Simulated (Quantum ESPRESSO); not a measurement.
# Easy axis of MnPd with Quantum ESPRESSO

Aim: the energy of MnPd with its moments along several crystal axes.

Program: Quantum ESPRESSO 7.5. Level of theory: PBEsol; plane waves with PseudoDojo 0.4.1 SR PBEsol standard potentials, then spin–orbit coupling on the fully relativistic files of the same set. Results are calculated unless marked as measured.

In doubt: a PseudoDojo file used here is known to give poor structures and forces, which bears on pressures, cells, forces and phonons.

## Step 1: The starting structure

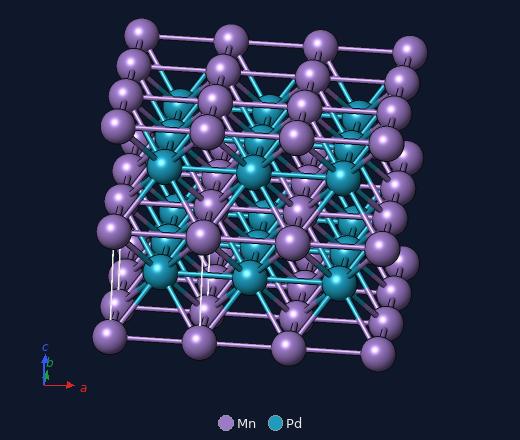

The starting structure, seen slightly off an axis (manganese light purple, palladium blue). 3×3×2 cells are drawn. Some periodic images of atoms are drawn too.

The cell comes from the Crystallography Open Database.

## Step 2: Collinear run on scalar-relativistic files

pw.in reads:

```
&CONTROL
  calculation = 'scf'
  prefix = 'pwscf'
  outdir = './tmp'
  pseudo_dir = './pseudo'
  disk_io = 'low'
/
&SYSTEM
  ibrav = 0
  celldm(1) = 8
  nat = 2
  ntyp = 2
  ecutwfc = 96
  nbnd = 25
  occupations = 'smearing'
  smearing = 'fd'
  degauss = 0.00367493
  nspin = 2
  starting_magnetization(1) = 0.2333
  starting_magnetization(2) = 0
/
&ELECTRONS
  conv_thr = 4d-11
  electron_maxstep = 150
  mixing_beta = 0.3
/
ATOMIC_SPECIES
Mn     54.9380 Mn.upf
Pd    106.4200 Pd.upf
CELL_PARAMETERS alat
   0.6795927575685    0.0000000000000    0.0000000000000
   0.0000000000000    0.6795927575685    0.0000000000000
   0.0000000000000    0.0000000000000    0.8468335195979
ATOMIC_POSITIONS crystal
Mn      0.0000000000    0.0000000000    0.0000000000
Pd      0.5000000000    0.5000000000    0.5000000000
K_POINTS automatic
10 10 10 0 0 0
```

Started as:

```sh
OMP_NUM_THREADS=1 mpirun -n 4 pw.x -nk 4 -in pw.in > pw.out
```

What it wrote:

```text
Program PWSCF v.7.5 starts

     Message from routine setup:
     using ibrav=0 with symmetry is DISCOURAGED, use correct ibrav instead

     K-points division:     npool     =       4
     Subspace diagonalization in iterative solution of the eigenvalue problem:

     G-vector sticks info
     --------------------
     sticks:   dense  smooth     PW     G-vecs:    dense   smooth      PW
     Sum         885     885    277                25367    25367    4211

     Using Slab Decomposition

     bravais-lattice index     =            0
     lattice parameter (alat)  =       8.0000  a.u.
     unit-cell volume          =     200.2468 (a.u.)^3
     number of atoms/cell      =            2
     number of atomic types    =            2
     number of electrons       =        33.00
     number of Kohn-Sham states=           25
     kinetic-energy cutoff     =      96.0000  Ry
     charge density cutoff     =     384.0000  Ry
     scf convergence threshold =      4.0E-11
     mixing beta               =       0.3000
     number of iterations used =            8  plain     mixing
     Exchange-correlation= PBESOL
                           (   1   4  10   8   0   0   0)

     celldm(1)=   8.000000  celldm(2)=   0.000000  celldm(3)=   0.000000
     celldm(4)=   0.000000  celldm(5)=   0.000000  celldm(6)=   0.000000

     crystal axes: (cart. coord. in units of alat)
               a(1) = (   0.679593   0.000000   0.000000 )
               a(2) = (   0.000000   0.679593   0.000000 )
               a(3) = (   0.000000   0.000000   0.846834 )

     reciprocal axes: (cart. coord. in units 2 pi/alat)
               b(1) = (  1.471469  0.000000  0.000000 )
               b(2) = (  0.000000  1.471469  0.000000 )
               b(3) = (  0.000000  0.000000  1.180870 )

     PseudoPot. # 1 for Mn read from file:
     Mn.upf
     Pseudo is Norm-conserving + core correction, Zval = 15.0
     Generated using ONCVPSP code by D. R. Hamann
     Using radial grid of 1448 points,  6 beta functions with:
                l(1) =   0
                l(2) =   0
                l(3) =   1
                l(4) =   1
                l(5) =   2
                l(6) =   2

     PseudoPot. # 2 for Pd read from file:
     Pd.upf
     Pseudo is Norm-conserving + core correction, Zval = 18.0
     Generated using ONCVPSP code by D. R. Hamann
     Using radial grid of 1238 points,  6 beta functions with:
                l(1) =   0
                l(2) =   0
                l(3) =   1
                l(4) =   1
                l(5) =   2
                l(6) =   2

     atomic species   valence    mass     pseudopotential
     Mn               15.00    54.93800     Mn( 1.00)
     Pd               18.00   106.42000     Pd( 1.00)

     Starting magnetic structure
     atomic species   magnetization
     Mn              0.233
     Pd              0.000

     16 Sym. Ops., with inversion, found

   Cartesian axes

     site n.     atom                  positions (alat units)
         1        Mn     tau(   1) = (   0.0000000   0.0000000   0.0000000  )
         2        Pd     tau(   2) = (   0.3397964   0.3397964   0.4234168  )

     number of k points=   126  Fermi-Dirac smearing, width (Ry)=  0.0037

     Number of k-points >= 100: set verbosity='high' to print them.

     Dense  grid:    25367 G-vectors     FFT dimensions: (  36,  36,  45)

     Generating pointlists ...
     new r_m :   0.2642 (alat units)  2.1136 (a.u.) for type    1
     new r_m :   0.2642 (alat units)  2.1136 (a.u.) for type    2

     Initial potential from superposition of free atoms

     starting charge      32.9994, renormalised to      33.0000
     Starting wfcs are   19 randomized atomic wfcs +    6 random wfcs

     Self-consistent Calculation

     iteration #  1     ecut=    96.00 Ry     beta= 0.30
     Davidson diagonalization with overlap
     ethr =  1.00E-02,  avg # of iterations =  4.2

     total energy              =    -483.50427909 Ry
     estimated scf accuracy    <       9.16181632 Ry

     total magnetization       =     1.58 Bohr mag/cell
     absolute magnetization    =     1.63 Bohr mag/cell

     iteration #  2     ecut=    96.00 Ry     beta= 0.30
     Davidson diagonalization with overlap
     ethr =  1.00E-02,  avg # of iterations =  2.2

     total energy              =    -486.78777542 Ry
     estimated scf accuracy    <      14.52079350 Ry

     total magnetization       =     0.89 Bohr mag/cell
     absolute magnetization    =     0.91 Bohr mag/cell

     iteration #  3     ecut=    96.00 Ry     beta= 0.30
     Davidson diagonalization with overlap
     ethr =  1.00E-02,  avg # of iterations =  2.0

     total energy              =    -487.02595704 Ry
     estimated scf accuracy    <       2.15530809 Ry

     total magnetization       =     2.77 Bohr mag/cell
     absolute magnetization    =     2.79 Bohr mag/cell

     [... further iterations left out ...]

     iteration # 16     ecut=    96.00 Ry     beta= 0.30
     Davidson diagonalization with overlap
     ethr =  1.33E-10,  avg # of iterations =  1.4

     total energy              =    -487.31321221 Ry
     estimated scf accuracy    <          6.9E-09 Ry

     total magnetization       =     4.36 Bohr mag/cell
     absolute magnetization    =     4.44 Bohr mag/cell

     iteration # 17     ecut=    96.00 Ry     beta= 0.30
     Davidson diagonalization with overlap
     ethr =  2.10E-11,  avg # of iterations =  2.0

     total energy              =    -487.31321222 Ry
     estimated scf accuracy    <          1.8E-09 Ry

     total magnetization       =     4.36 Bohr mag/cell
     absolute magnetization    =     4.44 Bohr mag/cell

     iteration # 18     ecut=    96.00 Ry     beta= 0.30
     Davidson diagonalization with overlap
     ethr =  5.60E-12,  avg # of iterations =  2.0

     total energy              =    -487.31321222 Ry
     estimated scf accuracy    <          1.4E-10 Ry

     total magnetization       =     4.36 Bohr mag/cell
     absolute magnetization    =     4.44 Bohr mag/cell

     iteration # 19     ecut=    96.00 Ry     beta= 0.30
     Davidson diagonalization with overlap
     ethr =  4.32E-13,  avg # of iterations =  2.0

     Magnetic moment per site  (integrated on atomic sphere of radius R)
     atom   1 (R=0.264)  charge= 13.5400  magn=  3.8903
     atom   2 (R=0.264)  charge= 16.3755  magn=  0.3581

     End of self-consistent calculation

     Number of k-points >= 100: set verbosity='high' to print the bands.

     the Fermi energy is    17.3259 ev

!    total energy              =    -487.31321222 Ry
     estimated scf accuracy    <          1.7E-12 Ry
     smearing contrib. (-TS)   =      -0.00046579 Ry
     internal energy E=F+TS    =    -487.31274643 Ry

     The total energy is F=E-TS. E is the sum of the following terms:
     one-electron contribution =    -177.85268258 Ry
     hartree contribution      =     108.01876504 Ry
     xc contribution           =     -77.33531086 Ry
     ewald contribution        =    -340.14351803 Ry

     total magnetization       =     4.36 Bohr mag/cell
     absolute magnetization    =     4.44 Bohr mag/cell

     convergence has been achieved in  19 iterations

=------------------------------------------------------------------------------=
   JOB DONE.
=------------------------------------------------------------------------------=
```

Elapsed: 2.3 min, on 4 MPI ranks of Intel Xeon Platinum 8175M at 2.50GHz (Skylake/Cascade Lake), shared host; peak memory 0.59 GiB.

Spin moment in the atom's sphere by atom:

| atom | spin moment in the atom's sphere (μB) |
| --- | --- |
| Mn1 | 3.89 |
| Pd2 | 0.36 |

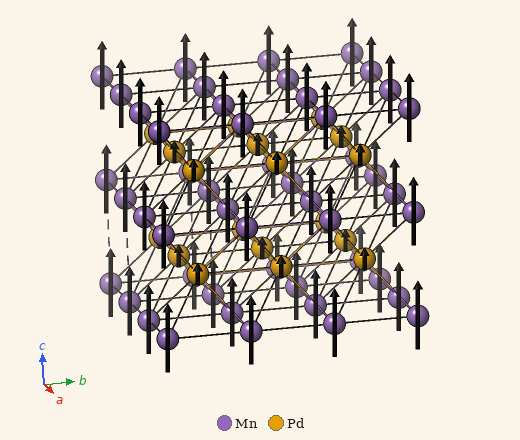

Spin moment in the atom's sphere as arrows, the longest 3.89 μB. Up and down stand for the sign. Arrows give size and sign along the axis of quantisation, drawn up and down the page. Each arrow also spans its atom, so small moments look longer than they are. 3×3×2 cells are drawn. Some periodic images of atoms are drawn too.

Numbers from this step:

```
smearing term TS       : 0.006337 eV
magnetization          : 4.357 μB
absolute magnetization : 4.444 μB
final state            : ferromagnetic
```

## Step 3: One pass along [001] on 13×13×13

Each pass runs in a folder of its own that holds a copy of a collinear save from that input. The collinear spin density is turned to the axis, and its potential is diagonalised once with spin–orbit coupling on fully relativistic PseudoDojo files; the sums over occupied states, with the smearing term, are then compared.

pass.in reads:

```
&CONTROL
  calculation = 'nscf'
  prefix = 'pwscf'
  outdir = './tmp'
  pseudo_dir = './pseudo_fr'
  disk_io = 'low'
/
&SYSTEM
  ibrav = 0
  celldm(1) = 8
  nat = 2
  ntyp = 2
  ecutwfc = 96
  nbnd = 48
  occupations = 'smearing'
  smearing = 'fd'
  degauss = 0.00367493
  noncolin = .true.
  lspinorb = .true.
  lforcet = .true.
  starting_magnetization(1) = 0.2333
  angle1(1) = 0
  angle2(1) = 0
  starting_magnetization(2) = 0
  angle1(2) = 0
  angle2(2) = 0
/
&ELECTRONS
  conv_thr = 4d-11
  electron_maxstep = 150
  mixing_beta = 0.3
  startingpot = 'file'
  startingwfc = 'random'
  diago_thr_init = 1d-09
  diago_full_acc = .true.
/
ATOMIC_SPECIES
Mn     54.9380 Mn.upf
Pd    106.4200 Pd.upf
CELL_PARAMETERS alat
   0.6795927575685    0.0000000000000    0.0000000000000
   0.0000000000000    0.6795927575685    0.0000000000000
   0.0000000000000    0.0000000000000    0.8468335195979
ATOMIC_POSITIONS crystal
Mn      0.0000000000    0.0000000000    0.0000000000
Pd      0.5000000000    0.5000000000    0.5000000000
K_POINTS automatic
13 13 13 0 0 0
```

Started as:

```sh
OMP_NUM_THREADS=1 mpirun -n 4 pw.x -nk 4 -in pass.in > pass.out
```

What it wrote:

```text
[banner, memory and clock lines left out]
Program PWSCF v.7.5 starts

     Fixed quantization axis for GGA:     0.000000    0.000000    1.000000
     Message from routine setup:
     using ibrav=0 with symmetry is DISCOURAGED, use correct ibrav instead

     bravais-lattice index     =            0
     lattice parameter (alat)  =       8.0000  a.u.
     unit-cell volume          =     200.2468 (a.u.)^3
     number of atoms/cell      =            2
     number of atomic types    =            2
     number of electrons       =        33.00
     number of Kohn-Sham states=           48
     kinetic-energy cutoff     =      96.0000  Ry
     charge density cutoff     =     384.0000  Ry
     Exchange-correlation= PBESOL
                           (   1   4  10   8   0   0   0)
     Noncollinear calculation with spin-orbit

     [... lines left out ...]
     PseudoPot. # 1 for Mn read from file:
     Mn.upf
     Pseudo is Norm-conserving + core correction, Zval = 15.0

     PseudoPot. # 2 for Pd read from file:
     Pd.upf
     Pseudo is Norm-conserving + core correction, Zval = 18.0

     atomic species   valence    mass     pseudopotential
     Mn               15.00    54.93800     Mn( 1.00)
     Pd               18.00   106.42000     Pd( 1.00)

     16 Sym. Ops., with inversion, found

   Cartesian axes

     site n.     atom                  positions (alat units)
         1        Mn     tau(   1) = (   0.0000000   0.0000000   0.0000000  )
         2        Pd     tau(   2) = (   0.3397964   0.3397964   0.4234168  )

     number of k points=   196  Fermi-Dirac smearing, width (Ry)=  0.0037

     Number of k-points >= 100: set verbosity='high' to print them.

     Dense  grid:    25367 G-vectors     FFT dimensions: (  36,  36,  45)

     Generating pointlists ...
     new r_m :   0.2642 (alat units)  2.1136 (a.u.) for type    1
     new r_m :   0.2642 (alat units)  2.1136 (a.u.) for type    2
     Message from routine read_rhog:
     some spin components not found

 -----------
Spin angles Theta, Phi (degree) =   0.0000  0.0000
 -----------

     The potential is recalculated from file :
     [... lines left out ...]
     Starting wfcs are random

     Band Structure Calculation
     Davidson diagonalization with overlap

     ethr =  1.00E-09,  avg # of iterations = 31.1

     End of band structure calculation

     Number of k-points >= 100: set verbosity='high' to print the bands.

     the Fermi energy is    17.3122 ev
     (compare with:    17.3259 eV, computed in scf)
```

Run time: 3.1 min. Hardware: 4 MPI ranks; peak memory 1.2 GiB; 12 min of CPU time.

## Step 4: One pass along [100] on 13×13×13

Changes to pass.in since step 3:

```diff
@@ -21,6 +21,6 @@
   starting_magnetization(1) = 0.2333
-  angle1(1) = 0
+  angle1(1) = 90
   angle2(1) = 0
   starting_magnetization(2) = 0
-  angle1(2) = 0
+  angle1(2) = 90
   angle2(2) = 0
```

What it wrote:

```text
     [... lines left out ...]
Program PWSCF v.7.5 starts
     [... lines left out ...]
     number of atoms/cell      =            2
     [... lines left out ...]
     number of electrons       =        33.00
     number of Kohn-Sham states=           48
     kinetic-energy cutoff     =      96.0000  Ry
     charge density cutoff     =     384.0000  Ry
     [... lines left out ...]
     Noncollinear calculation with spin-orbit
     [... lines left out ...]
      8 Sym. Ops., with inversion, found
     [... lines left out ...]
     number of k points=   343  Fermi-Dirac smearing, width (Ry)=  0.0037
     [... lines left out ...]
Spin angles Theta, Phi (degree) =  90.0000  0.0000
     [... lines left out ...]
     the Fermi energy is    17.3129 ev
     (compare with:    17.3259 eV, computed in scf)
```

Run time: 6.1 min. Hardware: 4 MPI ranks; peak memory 1.9 GiB; 24 min of CPU time.

## Step 5: The smearing term

The sum of energies times occupations is what pw.x prints as eband (for fewer than 100 k points). With Fermi–Dirac smearing the quantity to compare holds −TS as well, computed here from the energies and weights in the run's XML file (meV a cell, from the first axis, mesh 13×13×13):

```csv
axis,plain sum,−TS,free energy
[001],0.0000,0.0000,0.0000
[100],0.1943,-0.0436,0.1507
```

## Step 6: Shares of the atoms

projwfc.x runs in the folder of each pass; ef_0 is the Fermi energy of the pass along the first axis on this mesh. The input for the second axis:

projwfc.in reads:

```
&PROJWFC
  prefix = 'pwscf'
  outdir = './tmp'
  lsym = .false.
  filproj = 'proj'
  lforcet = .true.
  ef_0 = 17.31224805
  ngauss = -99
  degauss = 0.00367493
  DeltaE = 0.05
/
```

Started as:

```sh
OMP_NUM_THREADS=1 mpirun -n 4 projwfc.x -nk 4 -in projwfc.in > projwfc.out
```

The job ended after 10 s (4 MPI ranks; peak memory 0.33 GiB).

The plain sum projected on atomic orbitals, with energies counted from the first axis' chemical potential (meV, from the first axis):

```
atom   [100]
 Mn1   0.148
 Pd2  -0.024
```

## Step 7: Side by side

A pass yields neither state nor moment: for the force theorem these columns are the collinear run's. Anisotropy, by row:

```
          way      mesh   axis          state  energy less the first axis' (meV a primitive cell)  largest spin moment (μB)  CPU time (s)
force theorem  13x13x13  [001]  ferromagnetic                                                   0                      3.89         745.2
force theorem  13x13x13  [100]  ferromagnetic                                              0.1507                      3.89          1459
```

## Step 8: What came out

* state: ferromagnetic
* largest spin moment: 3.89 μB
* easy axis of those tried, on this mesh: not resolved
* energy along [100] less [001] (force theorem): 0.151 meV a primitive cell, 0.81 MJ/m³

In words: On 13×13×13, leaving out the smearing term would shift a difference by 0.044 meV, against 0.15 meV for the largest. On 13×13×13, in the projected sum for [100] the largest share falls on Mn1; the shares lack the smearing term and what the atomic orbitals miss, so they do not add up to the whole. Differences this small usually change with the mesh, so the easy axis is taken as not resolved. One mesh cannot show that the size is converged, and with itinerant moments even the sign can change with the mesh. Shape anisotropy is not included. The moments were started parallel in the primitive cell; if the crystal orders otherwise, its anisotropy is another.

[Logs and program files are shortened in this print: banners, set-up blocks, solver, clock and traceback lines can be left out without a mark of their own.]

[Logs are printed without paths, hosts, clocks, repeated set-up lines and the standing remarks that a program may print on its own settings, such as how far it seeks lower states.]

[Hosts, paths, dates, database ids (printed as entryN), source tags and the programs' standing remarks are cut or masked in the printed files.]

[Where a cell is said to come from a database of computed structures, the database is the Materials Project.]
